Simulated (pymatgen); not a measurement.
# Cr₂CoO₄: X-ray powder diffraction

Cochromite (Cr₂CoO₄), cubic, space group Fd3̄m (No. 227), with a = 8.335 Å. The X-ray powder pattern was calculated from the crystal structure from 1° to 55° for X-rays of 1 Å (kinematic theory, neutral, spherical atoms, the atoms at rest). Lines under 0.5 % of the strongest are left out.

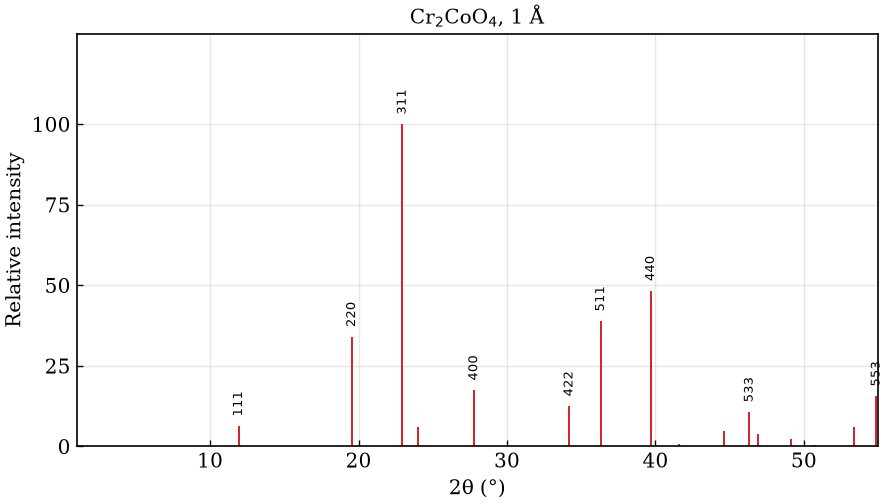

The strongest line is (311) at 2θ = 22.95°, which by Bragg's law belongs to a spacing of 2.513 Å. The next strongest, (440) at 39.68°, reaches 48 % of it. In a cubic cell a = d√(h² + k² + l²); (440) at 39.68° has d = 1.4734 Å and so gives a = 1.4734 × √32 = 8.335 Å. Four lines reach a fifth of the strongest: (220), (311), (511) and (440).

Cost of the run (pymatgen, X-ray powder pattern, Cr2CoO4): 1.5 s of wall time on 1 thread of Arm Neoverse V2, shared host.
